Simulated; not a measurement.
SiC (F-43m): refractive index against wavelength

The refractive index of SiC (F-43m) below the direct gap (4.55 eV on the mesh) is read from one computed spectrum, n = √(Re ε).

Cell: a, b, c = 3.082, 3.082, 3.082 Å (primitive vectors), 2 atoms.

Method: PBE, independent particles, k-mesh 10×10×10 with interpolation inside its cells, Gaussian parameter 0.1 eV.

Launch of the response step: `dft run input.yaml --threads 4 --pin off --max-ram 8192MiB --backend cpu --events-out ev --progress --plain --runs-dir out`. The run took 3 s, on 4 threads of Intel(R) Xeon(R) Processor @ 2.70GHz (shared host).

```
wavelength (nm)  photon energy E (eV)       n
           1064                 1.165  2.7128
            850                 1.459  2.7308
            700                 1.771  2.7553
            633                 1.959  2.7729
            532                 2.331  2.8151
            450                 2.755  2.8774
            405                 3.061       ?
```

In the single-oscillator model n² − 1 = E₀E_d/(E₀² − E²), so 1/(n² − 1) = E₀/E_d − E²/(E₀E_d) is linear in E².

Working, on the rows shown:

| x = E² (eV²) | y = 1/(n² − 1) |
| --- | --- |
| 1.35784 | 0.15725 |
| 2.12762 | 0.154864 |
| 3.13716 | 0.151706 |
| 3.83641 | 0.1495 |
| 5.43137 | 0.144409 |
| 7.59115 | 0.137373 |

Means: x̄ = 3.9136, ȳ = 0.14918. Σ(x − x̄)(y − ȳ) = -0.08343, Σ(x − x̄)² = 26.16. Slope = -0.08343 / 26.16 = -0.003189; intercept = ȳ − slope · x̄ = 0.16167. Turned back into n, the line misses the rows shown by at most 0.00075.

Q: What does the fit predict for the withheld row, and how well does it do?

A: At x = 9.3718 the line gives y = 0.13178, that is 2.9306. The run gave 2.9342, so the extrapolation is off by 0.0036, 1.6 % of the range in the table.

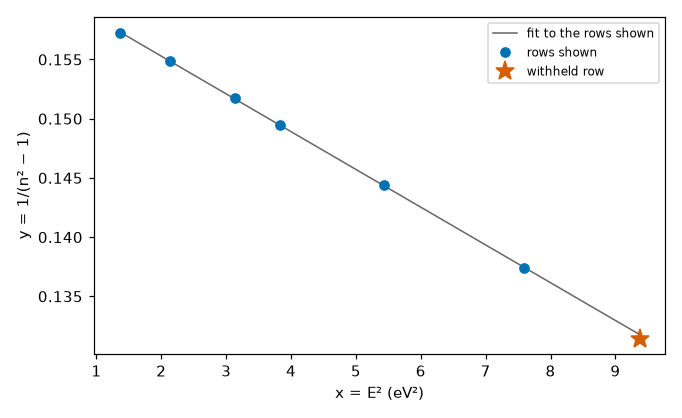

Refitted with all rows, the slope is -0.003222 and the intercept 0.16177. These give E₀ = √(intercept/−slope) = 7.09 eV and E_d = E₀/intercept = 43.8 eV; E₀ is 1.6 times the direct gap. The electronic limit at long wavelengths, without lattice vibrations, is n = √(1 + 1/intercept) = 2.680. Excitons are left out and so are local fields; PBE gaps are as a rule too small.

[Logs are printed without paths, hosts, clocks, repeated set-up lines and the standing remarks that a program may print on its own settings, such as how far it seeks lower states.]
